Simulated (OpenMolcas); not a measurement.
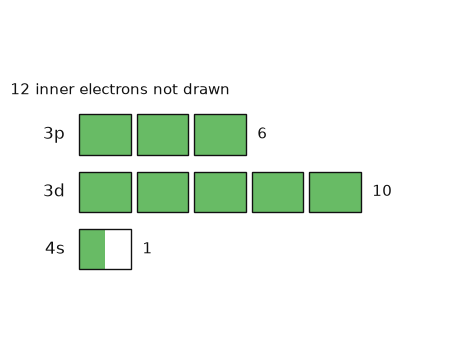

The outer shells of the leading configuration of the lowest level: a box for each of the 2l + 1 orbitals, shaded by the share of the shell that is filled, with the electron count at the right.

**Run report: As⁴⁺, multiconfigurational calculation**

System: As⁴⁺.
Method: state-averaged CASSCF, active space 1 electron in the shells 4s 4p, basis ANO-RCC-VDZP, DKH2 scalar Hamiltonian, spin-orbit coupling by RASSI with atomic mean-field integrals (OpenMolcas).

### The input
```
&GATEWAY
Coord
1

As 0.0 0.0 0.0
Basis=ANO-RCC-VDZP
Group=XYZ
NoMove
AngMom=0.0 0.0 0.0
AMFI
&SEWARD
&RASSCF
FileOrb=start.orb
Symmetry=1
Spin=2
nActEl=1 0 0
Inactive=8 6
Ras2=1 3
CIRoot=1 1 1
SDav=1
CIMx=300
Iter=120 100
PrWF=0.3
OrbListing=Nothing
MaxOrb=0
Atom
>>> COPY $Project.JobIph JOB001
&RASSCF
FileOrb=start.orb
Symmetry=2
Spin=2
nActEl=1 0 0
Inactive=8 6
Ras2=1 3
CIRoot=3 3 1
SDav=3
CIMx=300
Iter=120 100
PrWF=0.3
OrbListing=Nothing
MaxOrb=0
Atom
>>> COPY $Project.JobIph JOB002
&RASSI
NrOfJobIphs=2 1 3
1
1 2 3
IphNames
JOB001
JOB002
EJob
SpinOrbit
DIPRint=1.0
SOCoupling=1000.0
Subsets=2
MEES
Property=10
'ANGMOM' 1 'ANGMOM' 2 'ANGMOM' 3 'MLTPL  1' 1 'MLTPL  1' 2 'MLTPL  1' 3
'AMFI' 1 'AMFI' 2 'AMFI' 3 'MLTPL  2' 6
SOProperty=3
'ANGMOM' 1 'ANGMOM' 2 'ANGMOM' 3
```

The file start.orb holds starting orbitals from an earlier step. A driver script formed the levels outside the program, from RASSI's spin-orbit matrix and the active-space energies, averaged over the components of each term or state.

### Output (extracts)
```
--- SEWARD ---
Basis set label: AS.ANO-RCC...5S4P2D.

      Electronic valence basis set:
      ------------------
      Associated Effective Charge  33.000000 au
      Associated Actual Charge     33.000000 au
      Nuclear Model: Point charge

      Shell  nPrim  nBasis  Cartesian Spherical Contaminant
         s      20       5        X
         p      17       4        X
         d      11       2                 X
                  Relativistic Douglas-Kroll-Hess integrals:
                    - DKH order of Hamiltonian: 2
                    - DKH order of Properties : 0
                  Atomic mean-field integrals
--- RASSCF ---
Wave function specifications:
      -----------------------------

      Number of closed shell electrons          28
      Number of electrons in active shells       1
      Max number of holes in RAS1 space          0
      Max nr of electrons in RAS3 space          0
      Number of inactive orbitals               14
      Number of active orbitals                  4
      Number of secondary orbitals               9
      Spin quantum number                      0.5
      State symmetry                             1
Orbital specifications:
      -----------------------

      Symmetry species                           1   2
                                                ag  au
      Frozen orbitals                            0   0
      Inactive orbitals                          8   6
      Active orbitals                            1   3
      RAS1 orbitals                              0   0
      RAS2 orbitals                              1   3
      RAS3 orbitals                              0   0
      Secondary orbitals                         6   3
      Deleted orbitals                           0   0
      Number of basis functions                 15  12
      Number of CSFs                             1
      Number of root(s) required                 1
      Iter CI   SX   CI       RASSCF       Energy    max ROT     max BLB   max BLB  Level Ln srch  Step   QN
          iter iter root      energy       change     param      element    value   shift minimum  type update
 Nr of preliminary CI iterations:   1
 ###############################################################################
 ###############################################################################
 ###                                                                         ###
 ###                                                                         ###
 ###    WARNING: Problems in orbital optimization.                           ###
 ###                                                                         ###
 ###                                                                         ###
 ###############################################################################
 ###############################################################################
  Warning: In symmetry  2, orbital p=   7 has diagonal density matrix element D(p,p) close to zero. D(p,p)=  0.000000E+00
  Warning: In symmetry  2, orbital p=   8 has diagonal density matrix element D(p,p) close to zero. D(p,p)=  0.000000E+00
        ...
  Warning: In symmetry  2, orbital p=   7 has diagonal density matrix element D(p,p) close to zero. D(p,p)=  0.000000E+00
  Warning: In symmetry  2, orbital p=   8 has diagonal density matrix element D(p,p) close to zero. D(p,p)=  0.000000E+00
  Warning: In symmetry  2, orbital p=   9 has diagonal density matrix element D(p,p) close to zero. D(p,p)=  0.000000E+00
        4   1    1    1  -255.16530878    9.09E-13   0.00E+00    3   9 1  1.79E-08   0.50   0.00    SX    NO
      Convergence after  4 iterations
        5   1    1    1  -255.16530878   -1.82E-12   0.00E+00    3   9 1  1.79E-08   0.50   0.00    SX    NO
      Natural orbitals and occupation numbers for root  1
      sym 1:   1.000000
      sym 2:   0.000000   0.000000   0.000000
::    RASSCF root number  1 Total energy:  -2255.16530878
--- RASSCF ---
Wave function specifications:
      -----------------------------

      Number of closed shell electrons          28
      Number of electrons in active shells       1
      Max number of holes in RAS1 space          0
      Max nr of electrons in RAS3 space          0
      Number of inactive orbitals               14
      Number of active orbitals                  4
      Number of secondary orbitals               9
      Spin quantum number                      0.5
      State symmetry                             2
Orbital specifications:
      -----------------------

      Symmetry species                           1   2
                                                ag  au
      Frozen orbitals                            0   0
      Inactive orbitals                          8   6
      Active orbitals                            1   3
      RAS1 orbitals                              0   0
      RAS2 orbitals                              1   3
      RAS3 orbitals                              0   0
      Secondary orbitals                         6   3
      Deleted orbitals                           0   0
      Number of basis functions                 15  12
      Number of CSFs                             3
      Number of root(s) required                 3
      Iter CI   SX   CI       RASSCF       Energy    max ROT     max BLB   max BLB  Level Ln srch  Step   QN
          iter iter root      energy       change     param      element    value   shift minimum  type update
 Nr of preliminary CI iterations:   1
 ###############################################################################
 ###############################################################################
 ###                                                                         ###
 ###                                                                         ###
 ###    WARNING: Problems in orbital optimization.                           ###
 ###                                                                         ###
 ###                                                                         ###
 ###############################################################################
 ###############################################################################
  Warning: In symmetry  1, orbital p=   9 has diagonal density matrix element D(p,p) close to zero. D(p,p)=  0.000000E+00
      Total energies have been shifted. Add                -2000.00 au
        ...
 ###############################################################################
 ###############################################################################
  Warning: In symmetry  1, orbital p=   9 has diagonal density matrix element D(p,p) close to zero. D(p,p)=  0.000000E+00
        4   1    1    0  -254.69550657    0.00E+00   0.00E+00    3   9 1  3.01E-08   0.50   0.00    SX    NO
      Convergence after  4 iterations
        5   1    1    0  -254.69550657    1.36E-12   0.00E+00    3   9 1  3.01E-08   0.50   0.00    SX    NO
      Natural orbitals and occupation numbers for root  1
      sym 1:   0.000000
      sym 2:   0.000000   0.000000   1.000000
      Natural orbitals and occupation numbers for root  2
      sym 1:   0.000000
      sym 2:   1.000000   0.000000   0.000000
      Natural orbitals and occupation numbers for root  3
      sym 1:   0.000000
      sym 2:   0.000000   1.000000   0.000000
::    RASSCF root number  1 Total energy:  -2254.69550657
::    RASSCF root number  2 Total energy:  -2254.69550657
::    RASSCF root number  3 Total energy:  -2254.69550657
--- RASSI ---
SPIN-FREE ENERGIES:
  (Shifted by EMIN (a.u.) =      -2255.1653087786)

 SF State       Relative EMIN(au)   Rel lowest level(eV)    D:o, cm**(-1)      L_eff

     1             0.0000000000        0.0000000000              0.0000         0.0
     2             0.4698022127       12.7839694695         103109.6674         1.0
     3             0.4698022127       12.7839694695         103109.6674         1.0
     4             0.4698022127       12.7839694695         103109.6674         1.0
     Dipole printing threshold changed to   1.00000000E+00

++ Dipole transition strengths (spin-free states):
   -----------------------------------------------
     for osc. strength at least  1.00000000E+00

  ( Max oscillator strength is only   0.34680857606493443      )
--
Eigenvalues of complex Hamiltonian:
   -----------------------------------
  (Shifted by EMIN (a.u.) =      -2255.1653087786)

 SO State       Relative EMIN(au)   Rel lowest level(eV)    D:o, cm**(-1)     J-value

     1             0.0000000000        0.0000000000              0.0000         0.4
     2             0.0000000000        0.0000000000              0.0000         0.4
     3             0.4619006435       12.5689568168         101375.4735         0.4
     4             0.4619006435       12.5689568168         101375.4735         0.4
     5             0.4737529973       12.8914757958         103976.7644         1.0
     6             0.4737529973       12.8914757958         103976.7644         1.0
     7             0.4737529973       12.8914757958         103976.7644         1.3
     8             0.4737529973       12.8914757958         103976.7644         1.3
Weights of the five most important spin-orbit-free states for each spin-orbit state.

 SO State  Total energy (au)           Spin-free states, spin, and weights
 -------------------------------------------------------------------------------------------------------
    1         0.000000       1 0.5  1.0000    4 0.5  0.0000    3 0.5  0.0000    2 0.5  0.0000
    2         0.000000       1 0.5  1.0000    4 0.5  0.0000    3 0.5  0.0000    2 0.5  0.0000
    3         0.461901       3 0.5  0.3333    2 0.5  0.3333    4 0.5  0.3333    1 0.5  0.0000
    4         0.461901       3 0.5  0.3333    2 0.5  0.3333    4 0.5  0.3333    1 0.5  0.0000
    5         0.473753       4 0.5  0.6667    3 0.5  0.1667    2 0.5  0.1667    1 0.5  0.0000
    6         0.473753       4 0.5  0.6667    3 0.5  0.1667    2 0.5  0.1667    1 0.5  0.0000
    7         0.473753       3 0.5  0.5000    2 0.5  0.5000    4 0.5  0.0000    1 0.5  0.0000
    8         0.473753       3 0.5  0.5000    2 0.5  0.5000    4 0.5  0.0000    1 0.5  0.0000
 -------------------------------------------------------------------------------------------------------
```

### Spin-orbit levels, grouped by J and assigned

| Configuration | Level | E (cm⁻¹) | LS purity (%) | Landé g |
| --- | --- | --- | --- | --- |
| 4s | ²S₁/₂ | 0 | 100 | 2.002 |
| 4p | ²P°₁/₂ | 101,400 | 100 | 0.666 |
| 4p | ²P°₃/₂ | 104,000 | 100 | 1.334 |

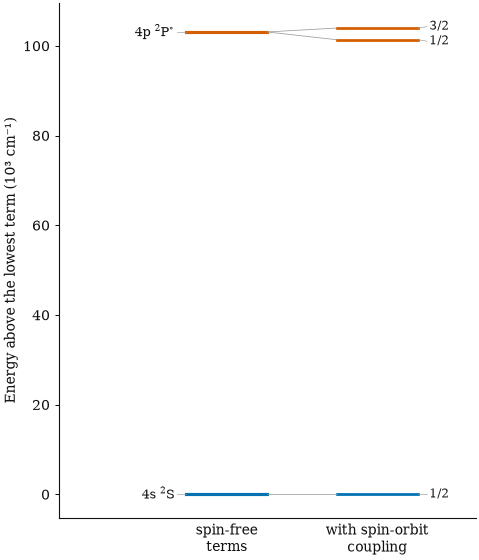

Terms of As V (As⁴⁺) without and with spin-orbit coupling; numbers at the right are J. 4s ²S (at 0) gives the one level J = 1/2; 4p ²P° (at 103,000 cm⁻¹) splits over 2,600 cm⁻¹ into J = 1/2, 3/2 from the bottom up (normal). The ground level lies 0 below the lowest term.

### Key numbers

```tsv
quantity	value
outcome	converged
lowest level	4s ²S₁/₂
first excited level	4p ²P°₁/₂, 101,375 cm⁻¹
energy of the lowest spin-free term	−2255.16531 hartree
energy of the lowest spin-orbit level	−2255.16531 hartree
largest spread among components of a term	0.0 cm⁻¹
hardware	1 CPU thread, shared host
wall time	5.2 s
```

### Notes

Caveats: small basis contracted for the neutral atom, rough for a high charge.
